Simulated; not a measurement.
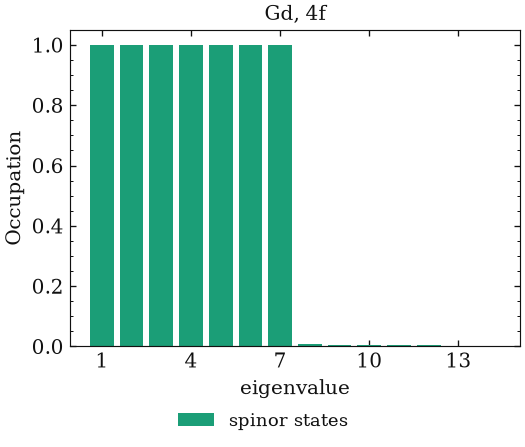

Eigenvalues of the local occupation matrix of the f shell (Löwdin-orthogonalised atomic projectors).

System: GdHSe, space group P-6m2 (No. 187), 3 atoms in the cell, GdHSe type.

```xyz
3
Lattice="3.8865 0.0000 0.0000 -1.9433 3.3658 0.0000 0.0000 0.0000 3.9507" Properties=species:S:1:pos:R:3 pbc="T T T"
Gd    0.0000    0.0000    0.0000
H     0.0000    2.2439    0.0000
Se    1.9433    1.1219    1.9753
```

DFT PBEsol+U, spin-orbit coupling, plane waves, PAW, Ueff = 6 eV on Gd f, 8×8×6 k mesh, 420 eV cutoff.

How many states of the shell are filled, counting eigenvalues over 0.6?

Counting eigenvalues over 0.6 as filled, Gd has 7 filled f states (f⁷); the eigenvalues sum to 7.0.

The run is magnetic, with a net spin moment of 6.9 μB a cell, so time reversal doesn't pair the spinor levels. Open shells can settle in several states, and this one need not be the lowest.

A run of the PBEsol+U single point with spin-orbit coupling behind this (3 atoms in its input) needed 72 s (wall time) on 4 threads of Arm Neoverse V1, with a peak memory of 1.4 GiB. The host was shared, and the program was a development build.
